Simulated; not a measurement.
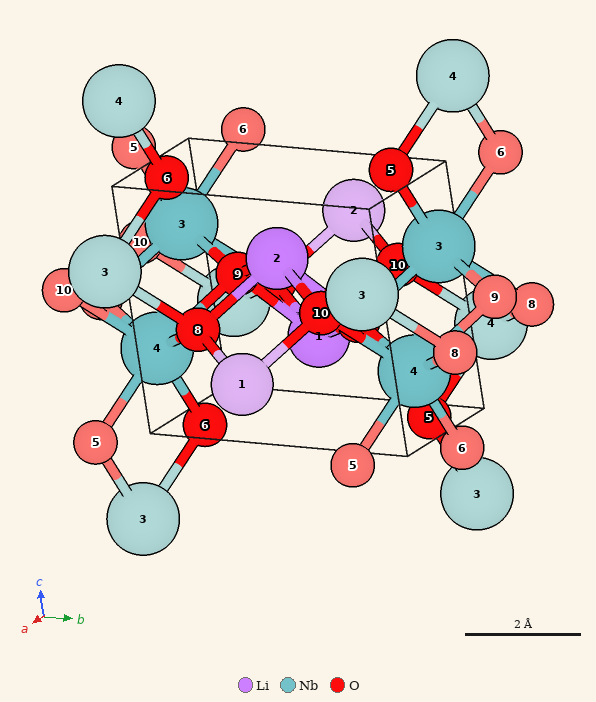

Figure 1. The structure as given in the input (ball-and-stick view of the cell of the calculation, set on other vectors, seen slightly off an axis; neighbours outside the cell are drawn fainter; atoms are numbered from 1 in the order of the input).

# LiNbO$_{3}$: single-point calculation

- system: LiNbO$_{3}$ (10 atoms in the cell)
- method: DFT PBEsol, scalar-relativistic, plane waves, PAW, PAW set soft_1, no spin polarisation

The structure derives from a Materials Project entry. Figures and captions count atoms from 1; the log counts them from 0 in places.

### The input
```yaml
crystal:
  lattice:
    - [2.5126354523, -4.8160395099, 0.0446190129]
    - [2.5126354523, 4.8160395099, 0.0446190129]
    - [-1.1063447018, 0.0, 4.9274259848]
  atoms:
    - { symbol: Li, position: [0.3586403941, 0.6687057263, 0.5026426487] }
    - { symbol: Li, position: [0.6413596059, 0.3312942737, 0.4973573513] }
    - { symbol: Nb, position: [0.147458831, 0.8326745974, -0.0243858195] }
    - { symbol: Nb, position: [0.852541169, 0.1673254026, 0.0243858195] }
    - { symbol: O, position: [0.7297660986, 0.7337965185, 0.8671108691] }
    - { symbol: O, position: [0.2702339014, 0.2662034815, 0.1328891309] }
    - { symbol: O, position: [-0.0126842932, 0.4291982336, 0.7470774897] }
    - { symbol: O, position: [0.5634369722, 1.0056912295, 0.2500398373] }
    - { symbol: O, position: [1.0126842932, 0.5708017664, 0.2529225103] }
    - { symbol: O, position: [0.4365630278, -0.0056912295, 0.7499601627] }
basis:
  ecutwfc: 520.0
kpoints:
  mp_grid: { grid: [6, 6, 6] }
hamiltonian:
  xc: pbesol
  pseudopotentials: { kind: paw, paw: { folder: soft_1 } }
scf:
  occupations: { method: gaussian, width: 0.05 }
output:
  forces: true
  stress: true
  eigenvalues: true
  write_density: true
  write_potential: true
  elf: true
  volumetric_format: npy
```

Command:
```bash
dft run input.yaml --threads 4 --pin off --max-ram 8192MiB --backend cpu --events-out ev --progress --plain --runs-dir out
```

### The program's output
```
Warning: [file] the record states the generating functional pbe (its physics header spells it `PBE`), which answers neither for hamiltonian.xc's functional nor for the pbesol family's — results may be inconsistent (PPs are generated against a specific XC)
Warning: [file] the record states the generating functional pbe (its physics header spells it `PBE`), which answers neither for hamiltonian.xc's functional nor for the pbesol family's — results may be inconsistent (PPs are generated against a specific XC)
Warning: [file] the record states the generating functional pbe (its physics header spells it `PBE`), which answers neither for hamiltonian.xc's functional nor for the pbesol family's — results may be inconsistent (PPs are generated against a specific XC)
Engine: dft, x86_64-unknown-linux-gnu
Pseudopotentials: kind: paw
Pseudopotential: Li, paw, valence charge 3, recommended cutoff 420 eV (normal), [file]
Pseudopotential: Nb, paw, valence charge 13, recommended cutoff 420 eV (normal), [file]
Pseudopotential: O, paw, valence charge 6, recommended cutoff 420 eV (normal), [file]
Functional definition: PBEsol
  exchange = pbesol_x
  correlation = pbesol_c
Crystal: 10 atoms, lattice volume = 119.729 Å³
Basis set: ecut = 520 eV, 3213 PW (Γ), exchange–correlation on 90×90×80 points (8 copies of the dense FFT grid, shifted against one another)
Bands: 44, of which v1, the nominal top of the filled ones, is band 34 counted from 1 (33 counted from 0)
Symmetry: 2 space group operations
Space group: P-1 (ITA 2), of the structure as read, at distance tolerance 4.9e-5 Å
k-points: 112 of 216
Non-local potential: Li, projectors of the file, l = 0: 3, l = 1: 2, l = 2: 1
Non-local potential: Nb, projectors of the file, l = 0: 3, l = 1: 2, l = 2: 2, l = 3: 1
Non-local potential: O, projectors of the file, l = 0: 2, l = 1: 2, l = 2: 1
PAW form: soft (Blöchl's): semilocal exchange-correlation on the pseudo side does not see the compensation charge
PAW frozen core: Nb, regenerated for the run's functional, and the local potential with it (the file was generated under x = pbe(κ = 0.804, μ = 0.2195149727645171), c = pbe(β = 0.06672455060314922))
PAW frozen core: O, regenerated for the run's functional, and the local potential with it (the file was generated under x = pbe(κ = 0.804, μ = 0.2195149727645171), c = pbe(β = 0.06672455060314922))
PAW one-centre angular grid: Li, 110 points (default); XC on 64 Gauss nodes
PAW one-centre angular grid: Nb, 590 points (default); XC on 64 Gauss nodes
PAW one-centre angular grid: O, 110 points (default); XC on 64 Gauss nodes
Initial density: superposition of atomic densities (chi_scale 0.1, normalization cell, long waves kept (reshape's long-wave potential 0.03 eV rms))
Initial wavefunctions: pseudopotential atomic-orbital guess
Functional: x = pbesol(κ = 0.804, μ = 0.12345679012345678), c = pbesol(β = 0.046)
SCF iter   1: F=—  HF=-12772.801160 eV  |F-HF|=—  |Δ(HF+E_count)|=         —  Δρ=7.64e-2  dr2=7.73e0  ethr=3.10e-3  ⟨swp⟩=6.1  Hψ=19935  notcnv=0
preconditioner: auto → Resta (q_TF=auto, 2.483 Å⁻¹)  ε∞=4.9  [insulator: Δε(μ)=3.840 eV  Ē_g=11.904 eV  σ=0.050 eV  W_gap=1.00  n_scr=24 (ndim 8)  ℏωp=23.5 eV  f_vac=0.024  D(μ)=0.00/eV (n_scr^D=0)  ε∞_Penn≈4.9]
SCF iter   2: F=—  HF=-12771.617586 eV  |F-HF|=—  |Δ(HF+E_count)|=    1.18e0  Δρ=4.25e-2  dr2=1.26e0  ethr=3.10e-3  ⟨swp⟩=2.3  Hψ=9235  notcnv=0  defer=447
SCF iter   3: F=—  HF=-12771.462519 eV  |F-HF|=—  |Δ(HF+E_count)|=   1.55e-1  Δρ=1.98e-2  dr2=4.84e-1  ethr=1.86e-3  ⟨swp⟩=2.0  Hψ=7146  notcnv=0  defer=447
SCF iter   4: F=—  HF=-12771.398876 eV  |F-HF|=—  |Δ(HF+E_count)|=   6.36e-2  Δρ=4.86e-3  dr2=3.89e-2  ethr=7.12e-4  ⟨swp⟩=2.0  Hψ=6957  notcnv=0  defer=447
SCF iter   5: F=—  HF=-12771.404994 eV  |F-HF|=—  |Δ(HF+E_count)|=   6.12e-3  Δρ=4.09e-3  dr2=2.14e-2  ethr=5.72e-5  ⟨swp⟩=2.1  Hψ=7594  notcnv=0  defer=442
SCF iter   6: F=—  HF=-12771.406847 eV  |F-HF|=—  |Δ(HF+E_count)|=   1.85e-3  Δρ=1.02e-3  dr2=1.63e-3  ethr=3.14e-5  ⟨swp⟩=2.0  Hψ=7923  notcnv=0  defer=442
SCF iter   7: F=—  HF=-12771.407732 eV  |F-HF|=—  |Δ(HF+E_count)|=   8.85e-4  Δρ=3.13e-4  dr2=1.51e-4  ethr=2.39e-6  ⟨swp⟩=2.0  Hψ=6517  notcnv=0  defer=442
SCF iter   8: F=—  HF=-12771.408072 eV  |F-HF|=—  |Δ(HF+E_count)|=   3.40e-4  Δρ=2.72e-4  dr2=8.74e-5  ethr=2.22e-7  ⟨swp⟩=2.0  Hψ=7173  notcnv=0  defer=442
SCF iter   9: F=—  HF=-12771.408118 eV  |F-HF|=—  |Δ(HF+E_count)|=   4.67e-5  Δρ=1.03e-4  dr2=1.36e-5  ethr=1.29e-7  ⟨swp⟩=2.0  Hψ=7122  notcnv=0  defer=442
SCF iter  10: F=—  HF=-12771.408126 eV  |F-HF|=—  |Δ(HF+E_count)|=   7.90e-6  Δρ=1.79e-5  dr2=5.16e-7  ethr=2.01e-8  ⟨swp⟩=2.0  Hψ=6501  notcnv=0  defer=442
SCF iter  11: F=—  HF=-12771.408127 eV  |F-HF|=—  |Δ(HF+E_count)|=   1.14e-6  Δρ=1.02e-5  dr2=1.29e-7  ethr=1.47e-10  ⟨swp⟩=15.5  Hψ=36891  notcnv=0
SCF iter  12: F=-12771.408128 eV  HF=-12771.408128 eV  |F-HF|=3.35e-9  |Δ(HF+E_count)|=   1.55e-8  Δρ=1.93e-6  dr2=5.79e-9  ethr=1.47e-10  ⟨swp⟩=8.7  Hψ=28893  notcnv=0
SCF 1 converged in 12 iterations: F = -12771.408128 eV  dr2 = 5.79e-9
  greatest PAW one-centre occupation: 1.000 electrons in one spin orbital (limit 2), on the Li atom at site 1 (counted from 0), in its partial waves of l = 0
```

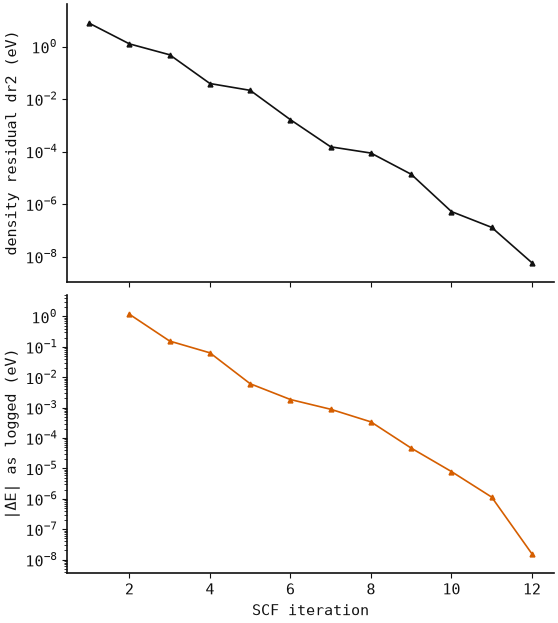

Figure 2. Convergence of the self-consistent field: density residual dr2 and size of the energy change against the SCF iteration. The residual falls at every step.

```
SCF converged after 12 iterations
Free energy (F): -12771.408128 eV
Harris-Foulkes:  -12771.408128 eV  (|F-HF|=3.35e-9)
Internal energy: -12771.408128 eV  (E = F + TS)
E sigma→0 (E₀):  -12771.408128 eV
Fermi energy:    7.449885 eV
--- Per-component energies (eV) ---
  E_band       = -628.686076
  E_kinetic    = 1785.434804
  E_local      = -5250.028287  (includes V_loc(G=0)·N_el)
  E_nonlocal   = 459.535804
  E_hartree    = 1934.417735
  E_xc         = -772.042908
  E_vxc        = -968.340107  (∫ρ·V_xc dr)
  E_paw        = -7034.802603  (= ΣΔE_a)
  E_vpaw       = -524.123709  (= ΣTr[D̂ρ^β])
  E_aug_tail   = 0.001496  (compensation charges beyond the density's cutoff)
  E_ewald      = -3894.513315
  E_core_change = 0.589147  (= ΣΔE_core)
  E_smearing   = -0.000000  (= −TS)
  E_closure    = -0.000000  (closes the sum)
  Σ components = -12771.408128   (vs F -12771.408128, Δ=0.00e0)
--- Forces (eV/Å), atoms counted from 1 ---
  atom   1  Li     0.01420725    -0.08318674    -0.08474031
  atom   2  Li    -0.01420725     0.08318674     0.08474031
  atom   3  Nb    -0.58850251     0.87709582     1.14491568
  atom   4  Nb     0.58850251    -0.87709582    -1.14491568
  atom   5  O      2.54017570    -0.30317237     0.19050507
  atom   6  O     -2.54017570     0.30317237    -0.19050507
  atom   7  O      0.18578136    -0.00469251     0.70296094
  atom   8  O     -0.63491452     0.00370928    -0.33600068
  atom   9  O     -0.18578136     0.00469251    -0.70296094
  atom  10  O      0.63491452    -0.00370928     0.33600068
  max |Σ_I F_I| component: 0.00e0 eV/Å
--- Stress (GPa, compression-positive) ---
       -4.742955       0.681985      -4.861261
        0.681985      -2.171875       1.623806
       -4.861255       1.623807      -1.950810
  P = ⅓ Tr σ = -2.9552 GPa (-29.552 kbar)
--- Band table (eV; the first three rows and the last of 112) ---
  k-point 0: bands = ["-48.5081", "-48.4224", "-36.3431", "-36.3299", "-24.9889", "-24.9802", "-24.8255", "-24.5561", "-24.5322", "-24.3832", "-11.3485", "-10.4071", "-10.0064", "-9.9230", "-9.7576", "-9.7159", "1.1712", "1.6552", "1.8203", "1.8344", "1.9697", "2.1628", "3.0629", "3.4224", "3.6550", "4.0316", "4.1032", "4.5571", "4.7445", "4.8733", "5.0113", "5.5989", "5.6861", "5.8096", "9.3137", "9.5671", "10.0543", "10.1430", "10.5909", "10.8315", "11.5522", "12.7835", "13.4369", "13.8788"]
  k-point 1: bands = ["-48.5081", "-48.4224", "-36.3431", "-36.3299", "-24.9889", "-24.9801", "-24.8264", "-24.5563", "-24.5322", "-24.3832", "-11.3007", "-10.4476", "-10.0887", "-9.8777", "-9.7645", "-9.6833", "1.3185", "1.6151", "1.6873", "1.8674", "2.1376", "2.2747", "3.0723", "3.3490", "3.5873", "3.8196", "4.1697", "4.4169", "4.7309", "4.9485", "5.0419", "5.5156", "5.6667", "5.8115", "9.3360", "9.5819", "10.0171", "10.1606", "10.7012", "10.7834", "11.7843", "12.7349", "13.3678", "13.8097"]
  k-point 2: bands = ["-48.5081", "-48.4224", "-36.3432", "-36.3299", "-24.9888", "-24.9799", "-24.8280", "-24.5566", "-24.5321", "-24.3833", "-11.1876", "-10.5139", "-10.2506", "-9.8048", "-9.7703", "-9.6428", "1.5219", "1.6849", "1.7456", "1.8022", "2.2667", "2.5031", "3.0663", "3.2022", "3.4532", "3.7285", "4.0244", "4.1300", "4.6637", "4.9356", "5.0757", "5.4921", "5.6329", "5.8422", "9.3807", "9.6055", "9.9533", "10.2201", "10.7022", "10.8702", "12.3173", "12.7262", "13.2527", "13.6687"]
  k-point 111: bands = ["-48.4782", "-48.4526", "-36.3392", "-36.3340", "-25.0450", "-24.8608", "-24.7032", "-24.6179", "-24.6107", "-24.4396", "-10.7732", "-10.5744", "-10.3379", "-10.1502", "-9.8929", "-9.4339", "1.2569", "1.4712", "1.7456", "1.7489", "2.0449", "2.5220", "2.6905", "3.3781", "4.0174", "4.1425", "4.3990", "4.4327", "4.8536", "4.9077", "4.9816", "5.2370", "5.3476", "5.6154", "9.2039", "9.3544", "9.9994", "10.3997", "10.7621", "10.9670", "12.1765", "12.7932", "13.5744", "14.2602"]
```

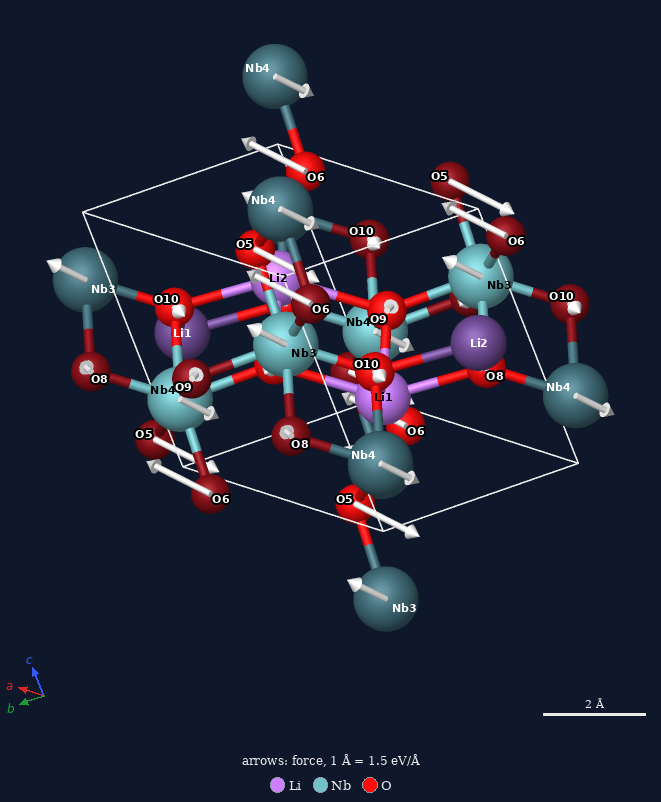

Figure 3. Forces on the atoms as white arrows (ball-and-stick view of the cell of the calculation, set on other vectors, seen at an oblique angle; neighbours outside the cell are drawn fainter; atoms are numbered from 1 in the order of the input); the smallest are left out. The largest act on O5, O6 (2.57 eV/Å); Nb3, Nb4 (1.56 eV/Å). The geometry is not a stationary point of this energy.

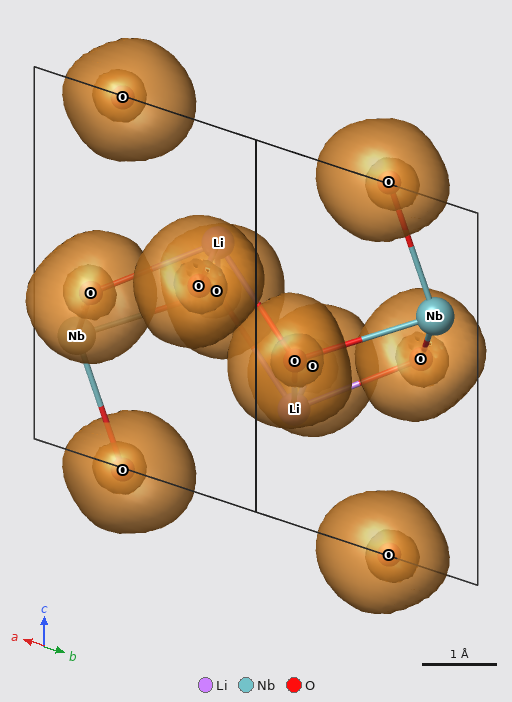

Figure 4. Isosurface of the electron localisation function at 0.7 (orange), seen along [110]. Core shells and regions of very low density are left out. Sticks mark near contacts. The outline is the cell set on symmetry axes. Along the contacts the grid gives the following. Nb–O (1.87 Å): the ELF peaks at about 0.80 in the valence shell of O, 0.6 Å from its nucleus, and drops to about 0.30 between the two atoms. Li–O (1.87 Å): the ELF is about 0.60 at the midpoint. Core electrons are frozen (PAW), so the fields are smoothed inside the atomic spheres.

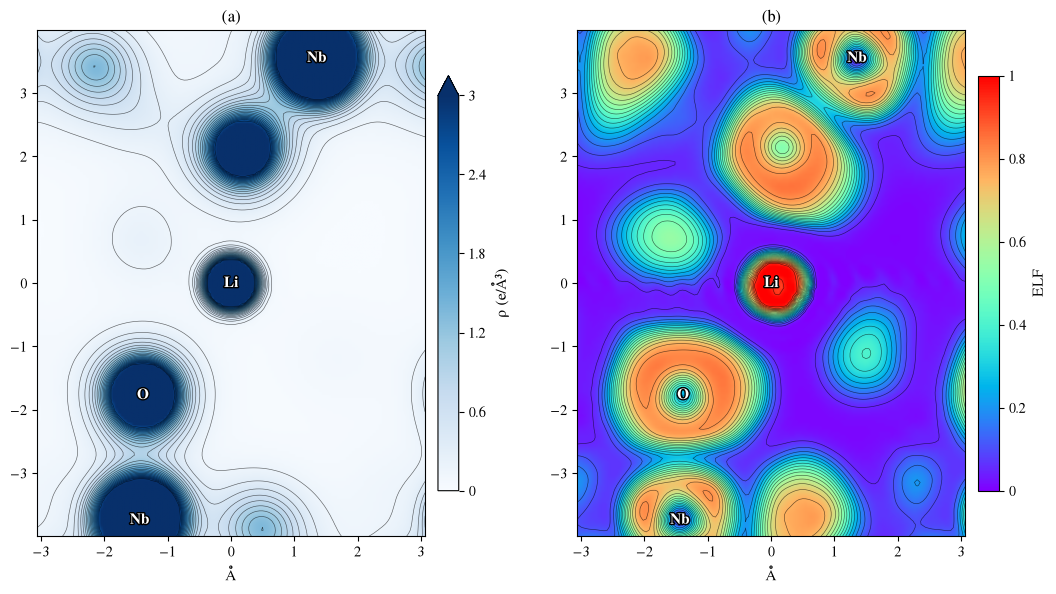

Figure 5. (a) valence pseudo-density; (b) ELF on the (11̄0) plane of the conventional cell. The section cuts through Li, Nb and O sites. Nb–O (1.97 Å): ρ at the midpoint is about 0.96 e/Å³; the ELF peaks at about 0.80 in the valence shell of O, 0.6 Å from its nucleus, and drops to about 0.30 between the two atoms. Away from the nuclei the density in this plane falls to 0.007 e/Å³ at its lowest. The strong features right at Li and Nb lie inside the PAW spheres (semicore, d or f shells) and say nothing about bonding.

### Results in brief

| quantity | value |
| --- | --- |
| outcome | converged |
| space group (tolerance 0.01 Å) | P-1 (2) |
| electrons treated | 68 |
| free energy | −12771.4081 eV |
| Fermi energy | 7.450 eV |
| gap on the k-point mesh | 3.21 eV |
| pressure | −2.96 GPa |
| largest force (length of the vector) | 2.565 eV/Å |
| hardware | 4 threads of AMD EPYC (Zen 3), 32 GiB of memory available, shared host |
| wall time | 12 s (CPU time 46 s) |
| peak memory | 0.93 GiB |

Warnings of the run: the PAW datasets were made with another functional.
